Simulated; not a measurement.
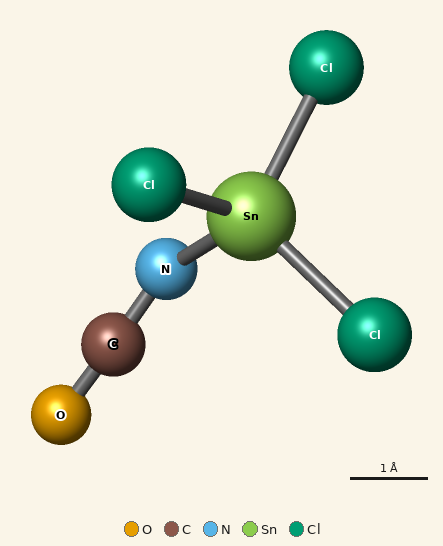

*The input geometry (ball-and-stick view, seen at an oblique angle). Sticks mark near contacts.*

Bond lengths as drawn: Cl–Sn 2.28 to 2.29 Å, C–N 1.21 Å, C–O 1.16 Å and N–Sn 1.98 Å.

**CCl3NOSn: molecular dynamics**

- system: CCl3NOSn
- method: RKS BLYP/def2-SVP

The geometry comes from this level: PBE0-D4/def2-TZVP.

### Output
```
Functional definition: BLYP
  name "BLYP"
  cite "Becke, Phys. Rev. A 38, 3098 (1988) doi:10.1103/PhysRevA.38.3098"
  cite "Lee, Yang & Parr, Phys. Rev. B 37, 785 (1988) doi:10.1103/PhysRevB.37.785"
  parameter beta = 0.0042
  parameter a = 0.04918
  parameter b = 0.132
  parameter c = 0.2533
  parameter d = 0.349
  exchange = b88_x(beta = beta)
  correlation = lyp_c(a = a, b = b, c = c, d = d)
1349 factors; their error is unknown
mean field evaluation 1: about -47950.6500 eV, gradient 6.5e1 eV
mean field evaluation 2: about -47888.8125 eV, gradient 1.6e2 eV
mean field evaluation 4: about -47958.0007 eV, gradient 2.5e1 eV
mean field evaluation 8: about -47959.2585 eV, gradient 3.4e-1 eV
mean field evaluation 16: about -47959.2042 eV, gradient 5.3e-5 eV
mean field -47959.20420731 eV, -1762.4682467026 hartree, gradient 5.3e-5 eV, S^2 0.000000; 0 other end points of the search recorded, 0 dependent functions left out
the calculation of the forces begins
reference -47959.20455552 eV, -1762.4682594988 hartree; 47, 47 occupied and 75, 75 virtual orbitals, 1349 factors
md step     0: t =     0.00 fs  T =   700.0 K  F+E_penalty+E_count = -47959.20420731 eV  E_kin = 0.452410 eV  conserved = -47958.75179732 eV  (27 SCF iters)
these checks for a lower state are left out or cut short: starts, cluster_reference, orbital_swaps, neighbouring_geometries, increment
1349 factors; their error is unknown
mean field -47959.22746387 eV, -1762.4691013653 hartree, gradient 1.1e-5 eV, S^2 0.000000; 0 other end points of the search recorded, 0 dependent functions left out
[... from here on the field's lines of each further geometry are left out, up to the last ...]
md step     1: t =     1.00 fs  T =   735.6 K  F+E_penalty+E_count = -47959.22746387 eV  E_kin = 0.475388 eV  conserved = -47958.75207524 eV  (30 SCF iters)
md step     2: t =     2.00 fs  T =   750.4 K  F+E_penalty+E_count = -47959.23702895 eV  E_kin = 0.484969 eV  conserved = -47958.75205416 eV  (30 SCF iters)
md step     3: t =     3.00 fs  T =   744.4 K  F+E_penalty+E_count = -47959.23292326 eV  E_kin = 0.481101 eV  conserved = -47958.75180520 eV  (30 SCF iters)
md step     4: t =     4.00 fs  T =   723.1 K  F+E_penalty+E_count = -47959.21880225 eV  E_kin = 0.467321 eV  conserved = -47958.75144690 eV  (30 SCF iters)
md step     5: t =     5.00 fs  T =   694.7 K  F+E_penalty+E_count = -47959.20015347 eV  E_kin = 0.449014 eV  conserved = -47958.75108487 eV  (30 SCF iters)
md step     6: t =     6.00 fs  T =   668.0 K  F+E_penalty+E_count = -47959.18261496 eV  E_kin = 0.431750 eV  conserved = -47958.75079234 eV  (30 SCF iters)
md step     7: t =     7.00 fs  T =   650.0 K  F+E_penalty+E_count = -47959.17077360 eV  E_kin = 0.420074 eV  conserved = -47958.75061314 eV  (31 SCF iters)
md step     8: t =     8.00 fs  T =   644.9 K  F+E_penalty+E_count = -47959.16744556 eV  E_kin = 0.416785 eV  conserved = -47958.75056576 eV  (30 SCF iters)
md step     9: t =     9.00 fs  T =   653.9 K  F+E_penalty+E_count = -47959.17336750 eV  E_kin = 0.422625 eV  conserved = -47958.75064650 eV  (30 SCF iters)
md step    10: t =    10.00 fs  T =   675.1 K  F+E_penalty+E_count = -47959.18724967 eV  E_kin = 0.436325 eV  conserved = -47958.75083236 eV  (31 SCF iters)
md step    11: t =    11.00 fs  T =   704.0 K  F+E_penalty+E_count = -47959.20614462 eV  E_kin = 0.454975 eV  conserved = -47958.75108497 eV  (31 SCF iters)
md step    12: t =    12.00 fs  T =   734.4 K  F+E_penalty+E_count = -47959.22604830 eV  E_kin = 0.474611 eV  conserved = -47958.75135955 eV  (32 SCF iters)
md step    13: t =    13.00 fs  T =   759.6 K  F+E_penalty+E_count = -47959.24260569 eV  E_kin = 0.490918 eV  conserved = -47958.75161182 eV  (31 SCF iters)
md step    14: t =    14.00 fs  T =   773.6 K  F+E_penalty+E_count = -47959.25182982 eV  E_kin = 0.499953 eV  conserved = -47958.75179615 eV  (31 SCF iters)
md step    15: t =    15.00 fs  T =   771.9 K  F+E_penalty+E_count = -47959.25085541 eV  E_kin = 0.498900 eV  conserved = -47958.75185839 eV  (31 SCF iters)
md step    16: t =    16.00 fs  T =   753.4 K  F+E_penalty+E_count = -47959.23880690 eV  E_kin = 0.486943 eV  conserved = -47958.75174139 eV  (31 SCF iters)
md step    17: t =    17.00 fs  T =   721.2 K  F+E_penalty+E_count = -47959.21766506 eV  E_kin = 0.466090 eV  conserved = -47958.75142031 eV  (30 SCF iters)
md step    18: t =    18.00 fs  T =   683.0 K  F+E_penalty+E_count = -47959.19257037 eV  E_kin = 0.441424 eV  conserved = -47958.75095853 eV  (31 SCF iters)
md step    19: t =    19.00 fs  T =   649.9 K  F+E_penalty+E_count = -47959.17075657 eV  E_kin = 0.420014 eV  conserved = -47958.75052531 eV  (31 SCF iters)
the calculation of the forces begins
reference -47959.15927897 eV, -1762.4665956162 hartree; 47, 47 occupied and 75, 75 virtual orbitals, 1349 factors
1349 factors; their error is unknown
mean field evaluation 192: about -47959.1589 eV, gradient 4.1e-2 eV
mean field -47959.15892572 eV, -1762.4665826349 hartree, gradient 1.2e-5 eV, S^2 0.000000; 1 other end points of the search recorded, 0 dependent functions left out
the calculation of the forces begins
reference -47959.15927897 eV, -1762.4665956162 hartree; 47, 47 occupied and 75, 75 virtual orbitals, 1349 factors
md step    20: t =    20.00 fs  T =   631.9 K  F+E_penalty+E_count = -47959.15892572 eV  E_kin = 0.408367 eV  conserved = -47958.75031947 eV  (31 SCF iters)
```

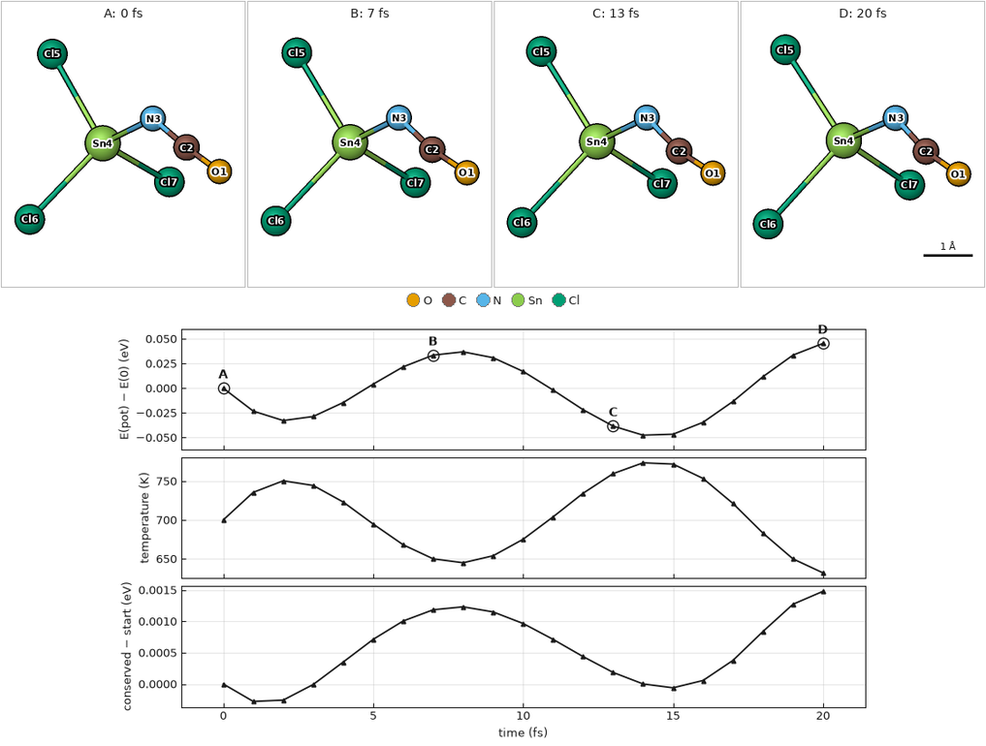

*Frames of the molecular dynamics (ball-and-stick, seen at a tilt) above the curves, on which the letters mark them.*

The trajectory kept here has 21 frames over 20 fs. The temperature starts at 700 K, ranges from 632 to 774 K and averages 714 K over the second half. The potential energy ends 0.045 eV above its first value. The conserved quantity stays within 0.0018 eV. After an unweighted best fit of the last frame on the first, the root-mean-square displacement is 0.10 Å, and Cl5 has moved furthest (0.17 Å).

```
Total energy: -47959.15927897 eV, -1762.4665956162 hartree
Atom 0 at     1.015071    -2.386136     1.769193 Å, force    -0.237489    -1.611568     1.491514 eV/Å
Atom 1 at     0.922914    -1.477142     1.049099 Å, force     0.302435    -0.979158     0.595675 eV/Å
Atom 2 at     1.060800    -0.585760     0.260818 Å, force    -0.348310     2.937766    -2.445316 eV/Å
Atom 3 at    -0.352011     0.703885    -0.588687 Å, force     0.870155     1.052639     1.956733 eV/Å
Atom 4 at     0.761933     2.391477    -1.840234 Å, force    -0.131542    -0.306141     0.087429 eV/Å
Atom 5 at    -1.500498     1.755405     1.330606 Å, force     0.467516    -0.361279    -0.811207 eV/Å
Atom 6 at    -1.911847    -0.512107    -1.711329 Å, force    -0.922767    -0.732259    -0.874828 eV/Å
Dipole moment:    -0.093175     0.078882    -0.318102 e Å
```

### Trajectory as extended XYZ (Å, eV, eV/Å), 14 of the 21 frames kept, from step=0 to step=20
```
7
Properties=species:S:1:pos:R:3:forces:R:3 step=0 time_fs=0.0 energy=-47959.20421 temperature=700.0
O     1.0413   -2.3701    1.6711    0.1293  -1.7431   1.3435
C     0.9859   -1.4530    0.9624   -0.0541   0.1877  -0.1385
N     1.0167   -0.5040    0.2145    0.7478   0.7244  -0.6895
Sn   -0.3672    0.7174   -0.5137    0.0027   0.0521  -0.0409
Cl    0.7090    2.2500   -1.8137    0.6135   0.8674  -0.7363
Cl   -1.4594    1.7638    1.2040   -0.6055   0.5816   0.9637
Cl   -1.8650   -0.4721   -1.7704   -0.8336  -0.6700  -0.7020
7
Properties=species:S:1:pos:R:3:forces:R:3 step=2 time_fs=2.0 energy=-47959.23703 temperature=750.4
O     1.0415   -2.3815    1.6870   -0.0336  -0.0653   0.0932
C     0.9713   -1.4474    0.9691    0.1878  -0.7104   0.4657
N     1.0128   -0.4966    0.2075    0.8703  -0.2242   0.0475
Sn   -0.3656    0.7143   -0.5223   -0.1450   0.5540   0.1658
Cl    0.7126    2.2618   -1.8142    0.5497   0.7812  -0.6695
Cl   -1.4629    1.7623    1.2158   -0.4559   0.4424   0.7260
Cl   -1.8639   -0.4715   -1.7595   -0.9732  -0.7777  -0.8286
7
Properties=species:S:1:pos:R:3:forces:R:3 step=3 time_fs=3.0 energy=-47959.23292 temperature=744.4
O     1.0416   -2.3875    1.6952   -0.1212   0.6706  -0.4509
C     0.9642   -1.4453    0.9729    0.3175  -1.0240   0.6557
N     1.0116   -0.4930    0.2039    0.9214  -0.7218   0.4422
Sn   -0.3648    0.7128   -0.5266   -0.2108   0.7952   0.2635
Cl    0.7146    2.2681   -1.8147    0.5140   0.7324  -0.6321
Cl   -1.4649    1.7617    1.2221   -0.3828   0.3747   0.6082
Cl   -1.8638   -0.4716   -1.7544   -1.0382  -0.8271  -0.8865
7
Properties=species:S:1:pos:R:3:forces:R:3 step=5 time_fs=5.0 energy=-47959.20015 temperature=694.7
O     1.0415   -2.3979    1.7106   -0.2755   1.6975  -1.1978
C     0.9508   -1.4437    0.9821    0.5582  -1.2209   0.6961
N     1.0113   -0.4876    0.1979    0.9699  -1.6490   1.1974
Sn   -0.3633    0.7100   -0.5351   -0.2920   1.2153   0.4644
Cl    0.7191    2.2812   -1.8163    0.4370   0.6248  -0.5512
Cl   -1.4691    1.7608    1.2350   -0.2431   0.2461   0.3798
Cl   -1.8643   -0.4724   -1.7450   -1.1545  -0.9137  -0.9887
7
Properties=species:S:1:pos:R:3:forces:R:3 step=6 time_fs=6.0 energy=-47959.18261 temperature=668.0
O     1.0412   -2.4017    1.7172   -0.3337   1.9627  -1.3825
C     0.9447   -1.4443    0.9876    0.6585  -1.1237   0.5662
N     1.0122   -0.4864    0.1960    0.9558  -2.0221   1.5130
Sn   -0.3626    0.7087   -0.5393   -0.2961   1.3801   0.5731
Cl    0.7216    2.2880   -1.8173    0.3968   0.5666  -0.5082
Cl   -1.4713    1.7605    1.2416   -0.1772   0.1861   0.2703
Cl   -1.8651   -0.4731   -1.7406   -1.2041  -0.9496  -1.0320
7
Properties=species:S:1:pos:R:3:forces:R:3 step=8 time_fs=8.0 energy=-47959.16745 temperature=644.9
O     1.0401   -2.4057    1.7281   -0.4010   2.0180  -1.3938
C     0.9343   -1.4482    0.9997    0.8018  -0.6693   0.1199
N     1.0158   -0.4884    0.1955    0.8345  -2.4611   1.9149
Sn   -0.3613    0.7065   -0.5476   -0.2149   1.5978   0.8141
Cl    0.7267    2.3020   -1.8197    0.3146   0.4434  -0.4189
Cl   -1.4758    1.7600    1.2550   -0.0539   0.0751   0.0632
Cl   -1.8676   -0.4755   -1.7328   -1.2810  -1.0038  -1.0995
7
Properties=species:S:1:pos:R:3:forces:R:3 step=9 time_fs=9.0 energy=-47959.17337 temperature=653.9
O     1.0391   -2.4058    1.7322   -0.4095   1.8332  -1.2398
C     0.9300   -1.4510    1.0061    0.8406  -0.3712  -0.1462
N     1.0185   -0.4920    0.1972    0.7285  -2.4926   1.9698
Sn   -0.3606    0.7056   -0.5516   -0.1300   1.6486   0.9458
Cl    0.7295    2.3092   -1.8211    0.2734   0.3790  -0.3731
Cl   -1.4781    1.7598    1.2618    0.0035   0.0241  -0.0341
Cl   -1.8694   -0.4770   -1.7294   -1.3064  -1.0210  -1.1225
7
Properties=species:S:1:pos:R:3:forces:R:3 step=11 time_fs=11.0 energy=-47959.20614 temperature=704.0
O     1.0365   -2.4030    1.7384   -0.3838   1.1364  -0.6858
C     0.9234   -1.4573    1.0181    0.8507   0.2118  -0.6356
N     1.0253   -0.5041    0.2046    0.4493  -2.1384   1.7418
Sn   -0.3594    0.7042   -0.5595    0.1083   1.6463   1.2208
Cl    0.7351    2.3240   -1.8241    0.1920   0.2471  -0.2808
Cl   -1.4827    1.7594    1.2753    0.1106  -0.0694  -0.2155
Cl   -1.8740   -0.4810   -1.7234   -1.3270  -1.0338  -1.1449
7
Properties=species:S:1:pos:R:3:forces:R:3 step=12 time_fs=12.0 energy=-47959.22605 temperature=734.4
O     1.0349   -2.4004    1.7408   -0.3566   0.6819  -0.3286
C     0.9212   -1.4603    1.0235    0.8244   0.4260  -0.8020
N     1.0292   -0.5124    0.2101    0.2934  -1.7511   1.4518
Sn   -0.3587    0.7037   -0.5632    0.2473   1.6037   1.3570
Cl    0.7380    2.3314   -1.8258    0.1521   0.1805  -0.2350
Cl   -1.4850    1.7592    1.2819    0.1604  -0.1122  -0.2996
Cl   -1.8769   -0.4834   -1.7208   -1.3212  -1.0288  -1.1437
7
Properties=species:S:1:pos:R:3:forces:R:3 step=14 time_fs=14.0 energy=-47959.25183 temperature=773.6
O     1.0309   -2.3944    1.7452   -0.2978  -0.2559   0.4091
C     0.9186   -1.4653    1.0322    0.7220   0.5183  -0.8346
N     1.0376   -0.5323    0.2240    0.0016  -0.5937   0.5364
Sn   -0.3574    0.7031   -0.5704    0.5222   1.4690   1.6055
Cl    0.7440    2.3465   -1.8292    0.0750   0.0485  -0.1454
Cl   -1.4894    1.7586    1.2950    0.2533  -0.1904  -0.4546
Cl   -1.8836   -0.4890   -1.7167   -1.2763  -0.9959  -1.1164
7
Properties=species:S:1:pos:R:3:forces:R:3 step=15 time_fs=15.0 energy=-47959.25085 temperature=771.9
O     1.0287   -2.3914    1.7476   -0.2753  -0.6666   0.7343
C     0.9182   -1.4671    1.0356    0.6522   0.3527  -0.6674
N     1.0418   -0.5432    0.2316   -0.1145   0.1336  -0.0581
Sn   -0.3566    0.7029   -0.5738    0.6415   1.3903   1.7100
Cl    0.7470    2.3541   -1.8310    0.0379  -0.0159  -0.1022
Cl   -1.4915    1.7583    1.3013    0.2962  -0.2258  -0.5255
Cl   -1.8875   -0.4922   -1.7151   -1.2380  -0.9682  -1.0910
7
Properties=species:S:1:pos:R:3:forces:R:3 step=17 time_fs=17.0 energy=-47959.21766 temperature=721.2
O     1.0237   -2.3870    1.7540   -0.2519  -1.2615   1.2102
C     0.9190   -1.4701    1.0409    0.4933  -0.3089  -0.0503
N     1.0500   -0.5640    0.2464   -0.2621   1.6538  -1.3315
Sn   -0.3550    0.7030   -0.5802    0.8129   1.2369   1.8655
Cl    0.7530    2.3692   -1.8347   -0.0331  -0.1395  -0.0206
Cl   -1.4954    1.7574    1.3136    0.3740  -0.2889  -0.6536
Cl   -1.8964   -0.4995   -1.7128   -1.1332  -0.8919  -1.0197
7
Properties=species:S:1:pos:R:3:forces:R:3 step=18 time_fs=18.0 energy=-47959.19257 temperature=683.0
O     1.0210   -2.3858    1.7582   -0.2475  -1.4416   1.3557
C     0.9200   -1.4719    1.0433    0.4155  -0.6651   0.2800
N     1.0538   -0.5729    0.2526   -0.2995   2.2964  -1.8813
Sn   -0.3541    0.7032   -0.5832    0.8589   1.1682   1.9144
Cl    0.7560    2.3767   -1.8366   -0.0669  -0.1978   0.0175
Cl   -1.4972    1.7568    1.3195    0.4085  -0.3161  -0.7108
Cl   -1.9012   -0.5035   -1.7120   -1.0690  -0.8441  -0.9756
7
Properties=species:S:1:pos:R:3:forces:R:3 step=20 time_fs=20.0 energy=-47959.15893 temperature=631.9
O     1.0151   -2.3861    1.7692   -0.2375  -1.6116   1.4915
C     0.9229   -1.4771    1.0491    0.3024  -0.9792   0.5957
N     1.0608   -0.5858    0.2608   -0.3483   2.9378  -2.4453
Sn   -0.3520    0.7039   -0.5887    0.8702   1.0526   1.9567
Cl    0.7619    2.3915   -1.8402   -0.1315  -0.3061   0.0874
Cl   -1.5005    1.7554    1.3306    0.4675  -0.3613  -0.8112
Cl   -1.9118   -0.5121   -1.7113   -0.9228  -0.7323  -0.8748
```

The run was set up as follows.

### Input file
```yaml
crystal:
  periodic: [false, false, false]
  atoms:
    - {symbol: O, position_ang: [1.041269, -2.370114, 1.671116]}
    - {symbol: C, position_ang: [0.985925, -1.453029, 0.962372]}
    - {symbol: N, position_ang: [1.016748, -0.503996, 0.214504]}
    - {symbol: Sn, position_ang: [-0.367189, 0.717430, -0.513710]}
    - {symbol: Cl, position_ang: [0.708974, 2.250002, -1.813743]}
    - {symbol: Cl, position_ang: [-1.459372, 1.763775, 1.204022]}
    - {symbol: Cl, position_ang: [-1.864954, -0.472067, -1.770360]}
basis:
  gaussian: {orbitals: def2-SVP}
hamiltonian: {xc: {name: BLYP}}
md: {timestep: 1 fs, n_steps: 20, ensemble: nvt_nose_hoover, temperature: 700, initial_velocities: maxwell_boltzmann, seed: 792}
```

Launch command:
```bash
dft run in.yaml --threads 4 --pin off --events-out ev --progress --plain --max-ram 11315MiB
```

### Results in brief

```csv
quantity,value
outcome,finished
mean temperature over the second half,714 K
trajectory,"20 steps, 20 fs"
ensemble,nvt_nose_hoover
temperature in the input,700 K
time step,1 fs
potential energy (last step),−47959.1593 eV
SCF solution under orbital rotations (last step),stable
largest force (length of the vector) (last step),3.838 eV/Å
dipole moment (last step),1.64 D
hardware,"4 threads of Intel Xeon, 15 GiB of memory available, shared host"
wall time,21 s (CPU time 75 s)
peak memory,0.2 GiB
```

### Remarks

So short a trajectory is not equilibrated.
